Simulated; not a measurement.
# BaEuS2 (P4/mmm): which electronic and magnetic state is lowest, part 2 of 2

Which start takes BaEuS2 (P4/mmm) lowest in energy?

DFT PBEsol+U (U_eff = 6 eV on Eu 4f), scalar-relativistic, plane waves, PAW.

## (4) Small parallel starting moments

File input.yaml:

```yaml
crystal:
  lattice:
    - [4.4219981068, 0.0, 0.0]
    - [0.0, 4.4219981068, 0.0]
    - [0.0, 0.0, 6.2552101511]
  atoms:
    - { symbol: Ba, position: [0.0, 0.0, 0.0] }
    - { symbol: Eu, position: [0.5, 0.5, 0.5], spin: 0.5 }
    - { symbol: S, position: [0.0, 0.0, 0.5] }
    - { symbol: S, position: [0.5, 0.5, 0.0] }
basis:
  ecutwfc: 420
  ecutrho_ratio: 4
kpoints:
  mp_grid: { grid: [6, 6, 4] }
hamiltonian:
  xc: pbesol
  hubbard: { sites: [{ species: Eu, l: f, u_eff: 6.0 }] }
scf:
  occupations: { method: gaussian, width: 0.05 }
  lower_state_search: "off"
output:
  forces: true
  stress: true
  eigenvalues: true
  populations: true
  hubbard: { sites: [{ species: Eu, l: f }] }
magnetization:
  spin_polarized: true
checkpoint:
  read: start.run
  write: ck
  compress: false
  write_wavefunctions: false
  write_every: 100000
```

start.run holds the state that an earlier run reached from these same starting moments.

The run is started by

```
dft run input.yaml --threads 4 --pin off --max-ram 9216MiB --backend cpu --events-out ev --progress --plain --runs-dir out
```

What it wrote:

```text
Warning: RAYON_NUM_THREADS=4 ignored (pool sized by the plan → 4); use --threads N
Ba: projections on atomic orbitals take those of the free atom [Kr 4d10] 5s2 5p6 6s2, of charge +0.00 (hamiltonian.pseudopotentials.projection_atoms); the dataset's partial waves leave at most 9.7e-6 of an orbital's norm unspanned inside its sphere
Eu: projections on atomic orbitals take those of the free atom [Kr 4d10] 4f7 5s2 5p6 5d0 6s2, of charge +0.00 (hamiltonian.pseudopotentials.projection_atoms); the dataset's partial waves leave at most 1.0e-3 of an orbital's norm unspanned inside its sphere
S: projections on atomic orbitals take those of the free atom [Ne] 3s2 3p4, of charge +0.00 (hamiltonian.pseudopotentials.projection_atoms); the dataset's partial waves leave at most 1.6e-7 of an orbital's norm unspanned inside its sphere
band count auto-derived: 27 (N_el = 39.0; filled up to band 20; 24 by the electrons, moments and atoms)
Engine: dft, aarch64-unknown-linux-gnu
Pseudopotentials: kind: paw
Pseudopotential: Ba, paw, valence charge 10, recommended cutoff 420 eV (normal), Ba.paw
Pseudopotential: Eu, paw, valence charge 17, recommended cutoff 420 eV (normal), Eu.paw
Pseudopotential: S, paw, valence charge 6, recommended cutoff 420 eV (normal), S.paw
Functional definition: PBEsol
  exchange = pbesol_x
  correlation = pbesol_c
Crystal: 4 atoms, lattice volume = 122.315 Å³
Basis set: ecut = 420 eV, 2429 PW (Γ), exchange–correlation on 60×60×90 points (8 copies of the dense FFT grid, shifted against one another)
Bands: 27, of which v1, the nominal top of the filled ones, is band 20 counted from 1 (19 counted from 0)
Symmetry: 16 space group operations
Space group: P4/mmm (ITA 123), of the structure as read, at distance tolerance 5.0e-5 Å
Magnetic group: BNS 123.339 (UNI 999), of the structure as read, at distance tolerance 5.0e-5 Å
k-points: 30 of 144
Non-local potential: Ba, projectors of the file, l = 0: 3, l = 1: 2, l = 2: 2, l = 3: 2
Non-local potential: Eu, projectors of the file, l = 0: 3, l = 1: 2, l = 2: 2, l = 3: 3
Non-local potential: S, projectors of the file, l = 0: 2, l = 1: 2, l = 2: 2
PAW form: soft (Blöchl's): semilocal exchange-correlation on the pseudo side does not see the compensation charge
PAW frozen core: Ba, regenerated for the run's functional, and the local potential with it (the file was generated under x = pbe(κ = 0.804, μ = 0.2195149727645171), c = pbe(β = 0.06672455060314922))
PAW frozen core: Eu, regenerated for the run's functional, and the local potential with it (the file was generated under x = pbe(κ = 0.804, μ = 0.2195149727645171), c = pbe(β = 0.06672455060314922))
PAW frozen core: S, regenerated for the run's functional, and the local potential with it (the file was generated under x = pbe(κ = 0.804, μ = 0.2195149727645171), c = pbe(β = 0.06672455060314922))
PAW one-centre angular grid: Ba, 194 points (default); XC on 64 Gauss nodes
PAW one-centre angular grid: Eu, 590 points (default); XC on 64 Gauss nodes
PAW one-centre angular grid: S, 110 points (default); XC on 64 Gauss nodes
Initial density: read from a saved state, or passed on in memory by an earlier SCF of this step, an earlier step, the calling program or the single point that the run made first
Starting moments: Σ|m| = 0.5 μB on 1 of 4 sites; this step starts from the density that it was given
Initial wavefunctions: pseudopotential atomic-orbital guess
Functional: x = pbesol(κ = 0.804, μ = 0.12345679012345678), c = pbesol(β = 0.046)
iter 1 solved again at ethr=8.49e-7 eV; its pass at ethr=3.10e-3 eV (dr2=3.31e-4 eV) is discarded
SCF iter   1: F=—  HF=-16304.981713 eV  |F-HF|=—  |Δ(HF+E_count)|=         —  Δρ=3.26e-4 (↑3.26e-4 ↓2.17e-4)  dr2=6.62e-4  dr2_m=7.79e-6  M=7.000 μB ∫|m|=7.147 μB  β_m=0.30  ethr=8.49e-7  ⟨swp⟩=3.5  Hψ=15072  notcnv=0
eigensolver tolerance schedule calibrated: the retry pair's looser diagonalisation under-reported the residual by θ = 0.50 (0.14/decade); ethr = c·dr2/N_el runs at the constant in force after the calibration composes with the one it found (an armed cap, an earlier calibration), c = 5.1e-2
preconditioner: auto → Resta (q_TF=auto, 2.255 Å⁻¹)  ε∞=3.8  [insulator: Δε(μ)=1.514 eV  Ē_g=11.867 eV  σ=0.050 eV  W_gap=1.00  n_scr=28 (ndim 8)  ℏωp=19.9 eV  f_vac=0.000  D(μ)=0.00/eV (n_scr^D=0)  ε∞_Penn≈3.8]
spin=Collinear: Resta preconditioning applied to the charge; magnetization (m = ρ↑ − ρ↓) channel mixes plain (no charge-response kernel on spin).
SCF iter   2: F=—  HF=-16304.981594 eV  |F-HF|=—  |Δ(HF+E_count)|=   1.18e-4  Δρ=1.98e-4 (↑1.98e-4 ↓1.25e-4)  dr2=2.27e-4  dr2_m=3.20e-6  M=7.000 μB ∫|m|=7.147 μB  β_m=0.50  ethr=8.49e-7  ⟨swp⟩=2.0  Hψ=1994  notcnv=0
SCF iter   3: F=—  HF=-16304.981555 eV  |F-HF|=—  |Δ(HF+E_count)|=   3.92e-5  Δρ=5.41e-5 (↑5.41e-5 ↓4.67e-5)  dr2=1.13e-5  dr2_m=3.34e-7  M=7.000 μB ∫|m|=7.148 μB  β_m=0.75  ethr=2.96e-7  ⟨swp⟩=2.0  Hψ=2283  notcnv=0
SCF iter   4: F=—  HF=-16304.981561 eV  |F-HF|=—  |Δ(HF+E_count)|=   5.93e-6  Δρ=3.20e-5 (↑3.20e-5 ↓8.73e-6)  dr2=1.70e-6  dr2_m=2.32e-7  M=7.000 μB ∫|m|=7.148 μB  β_m=0.61  ethr=1.48e-8  ⟨swp⟩=2.0  Hψ=2785  notcnv=0
SCF iter   5: F=—  HF=-16304.981561 eV  |F-HF|=—  |Δ(HF+E_count)|=   4.68e-7  Δρ=4.71e-6 (↑4.71e-6 ↓4.68e-6)  dr2=1.16e-7  dr2_m=7.85e-10  M=7.000 μB ∫|m|=7.148 μB  β_m=0.81  ethr=2.21e-9  ⟨swp⟩=2.0  Hψ=2813  notcnv=0
SCF iter   6: F=-16304.981561 eV  HF=-16304.981561 eV  |F-HF|=8.91e-9  |Δ(HF+E_count)|=   7.26e-8  Δρ=1.93e-6 (↑1.93e-6 ↓1.55e-6)  dr2=1.55e-8  dr2_m=4.19e-10  M=7.000 μB ∫|m|=7.148 μB  ethr=1.30e-10  ⟨swp⟩=7.3  Hψ=7666  notcnv=0
SCF 1 converged in 6 iterations: F = -16304.981561 eV  dr2 = 1.55e-8
SCF converged after 6 iterations
Magnetization: 7.0000 μB (23.0000 up, 16.0000 down)
Absolute magnetization: 7.1484 μB (∫|ρ↑−ρ↓|, with the PAW one-centre terms)
Spin contamination: 0.0084 ħ² per cell (⟨S²⟩ above its minimum at these occupations)
Per-site moments (μB) at R_I (Å): [(0.003083244800379902, 1.2898152496813464), (6.899987474547964, 1.2898152496813464), (-0.04629389206369879, 1.2898152496813464), (-0.023695013513214017, 1.2898152496813464)]
Free energy (F): -16304.981561 eV
Harris-Foulkes:  -16304.981561 eV  (|F-HF|=8.91e-9)
Internal energy: -16304.981561 eV  (E = F + TS)
E sigma→0 (E₀):  -16304.981561 eV
Fermi energy:    7.433676 eV
--- Per-component energies (eV) ---
  E_band       = -103.407587
  E_kinetic    = 730.379476
  E_local      = -2830.826089  (includes V_loc(G=0)·N_el)
  E_nonlocal   = 600.502088
  E_hartree    = 1103.640291
  E_xc         = -534.350396
  E_vxc        = -511.805909  (∫ρ·V_xc dr)
  E_hubbard    = 0.075410  (on-site DFT+U / exact-exchange correction)
  E_vhub       = -20.834516  (the Hubbard potential's part of the band-sum identity)
  E_paw        = -12601.328680  (= ΣΔE_a)
  E_vpaw       = -278.102185  (= ΣTr[D̂ρ^β])
  E_aug_tail   = 0.000001  (compensation charges beyond the density's cutoff)
  E_ewald      = -2773.935825
  E_core_change = 0.862163  (= ΣΔE_core)
  E_smearing   = -0.000000  (= −TS)
  E_closure    = -0.000000  (closes the sum)
  Σ components = -16304.981561   (vs F -16304.981561, Δ=0.00e0)
--- Forces (eV/Å), atoms counted from 1 ---
  atom   1  Ba    -0.00000000     0.00000000     0.00000000
  atom   2  Eu     0.00000000     0.00000000     0.00000000
  atom   3  S     -0.00000000     0.00000000     0.00000000
  atom   4  S      0.00000000     0.00000000     0.00000000
  max |Σ_I F_I| component: 5.64e-29 eV/Å
--- Stress (GPa, compression-positive) ---
       -2.605881       0.000000       0.000000
        0.000000      -2.605881       0.000000
        0.000000       0.000000      -2.679128
  P = ⅓ Tr σ = -2.6303 GPa (-26.303 kbar)
--- Band table (eV; the first three rows and the last of 60) ---
  k-point 0 ↑: bands = ["-32.6871", "-19.3745", "-11.5534", "-11.5109", "-11.5109", "-4.7746", "-4.5752", "-4.5752", "-4.2949", "-4.0547", "5.2168", "5.2168", "5.2349", "5.4969", "5.6853", "5.6853", "5.7651", "5.8096", "6.3008", "6.3008", "6.6476", "6.6730", "6.6730", "8.1946", "9.1622", "9.9716", "9.9716"]
  k-point 1 ↑: bands = ["-32.6871", "-19.3743", "-11.5584", "-11.5107", "-11.5107", "-5.1703", "-4.5749", "-4.5749", "-4.0592", "-3.7154", "4.9383", "5.1412", "5.1940", "5.1940", "5.7325", "5.7325", "5.7556", "5.8083", "6.1340", "6.2319", "6.2319", "6.5864", "6.5864", "8.3821", "9.6307", "9.6881", "10.5095"]
  k-point 2 ↑: bands = ["-32.6871", "-19.3740", "-11.5633", "-11.5106", "-11.5106", "-5.3806", "-4.5746", "-4.5746", "-4.0001", "-3.3741", "4.6604", "4.6875", "5.1709", "5.1709", "5.7462", "5.8031", "5.8031", "5.8071", "5.9468", "6.1284", "6.1284", "6.5245", "6.5245", "8.7796", "9.0761", "10.0556", "10.9936"]
  k-point 29 ↓: bands = ["-29.5591", "-19.3300", "-9.2789", "-9.2789", "-9.2491", "-5.2659", "-4.8915", "-4.8915", "-3.9348", "-3.3045", "4.9776", "5.0631", "5.1488", "5.1488", "5.9014", "5.9014", "10.6882", "10.6882", "10.7200", "10.7200", "12.3613", "12.8568", "12.9520", "13.4932", "14.0522", "14.2905", "15.4318"]
Occupation matrices written to <dir>
--- Löwdin populations: 4 sites ---
  site symbol       q [e]    m [muB]
     0     Ba      8.3142     0.0021
     1     Eu     16.7022     7.0693
     2      S      6.6866    -0.0570
     3      S      6.9714    -0.0286
  spilling = 0.008347 (of n_electrons = 39.000000)
--- Occupation matrices: 1 shell (run DFT+U table (all-electron-ortho-atomic); ε = 4.67e-4) ---
  Eu1 f_4F: site group D4h (4/mmm)
  Eu1 f_4F up     Tr n = 6.9850  λ = 0.997 0.997 0.997 0.998 0.999 0.999 0.999  [3× z3 0.33 (T1u 0.99) Eu(0.67) | 4× z(x2-y2) 0.25 (T2u 0.74) Eu(0.50)]
  Eu1 f_4F dn     Tr n = 0.0102  λ = 0.000 0.001 0.001 0.001 0.002 0.002 0.002  [z(x2-y2) 1.00 (A2u 1.00) B2u(1.00) | 3× xyz 0.33 (T2u 1.00) Eu(0.67) | 3× z3 0.33 (T1u 1.00) Eu(0.67)]
  Tr n, λ and their labels are of the run-group-symmetrised matrices; stabiliser: 16 of 32 elements of G0×{1,Θ} (closed), max defect 2.7e-15 at τ = 9.9e-5
```

Wall time 4.2 s (4 threads of Arm Neoverse V2, shared host); peak memory 0.63 GiB.

This gives: volume 30.579 Å³/atom, pressure -2.63 GPa, mesh gap 1.52 eV, moments in the atoms' spheres Eu 6.90 μB.

## (5) The magnetic starts side by side

Energies have the smearing extrapolated to zero.

| start | from the base state (meV/atom) | gap (eV) | pressure (GPa) | moments in spheres (μB) |
| --- | --- | --- | --- | --- |
| ferromagnetic | 0.0 | 1.52 | -2.63 | Eu 6.90 |
| no spin polarisation | 2820.7 | metal | -4.26 | none |
| small parallel starting moments | 0.0 | 1.52 | -2.63 | Eu 6.90 |

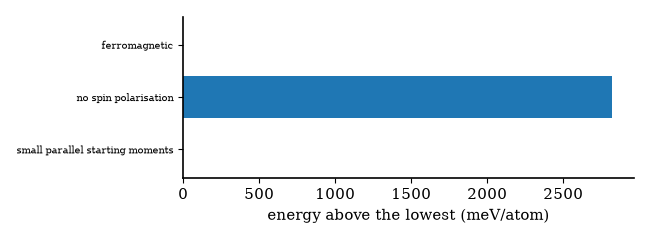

Energy of each magnetic start above the lowest.

## (6) What came out

This closing draws on all 2 parts.

```
             quantity                   value
lowest magnetic start           ferromagnetic
   next in this table  2820.7 meV/atom higher
```

The lowest state comes from the start «ferromagnetic», matched within 0.3 meV/atom by «small parallel starting moments»; the next lies 2820.7 meV/atom higher and is the one without spin polarisation. No antiferromagnetic order was run. Open d and f shells can converge to several self-consistent states; these numbers belong to the ones reached here. Spin–orbit coupling is left out, though the cell holds Eu; it splits the 4f levels.
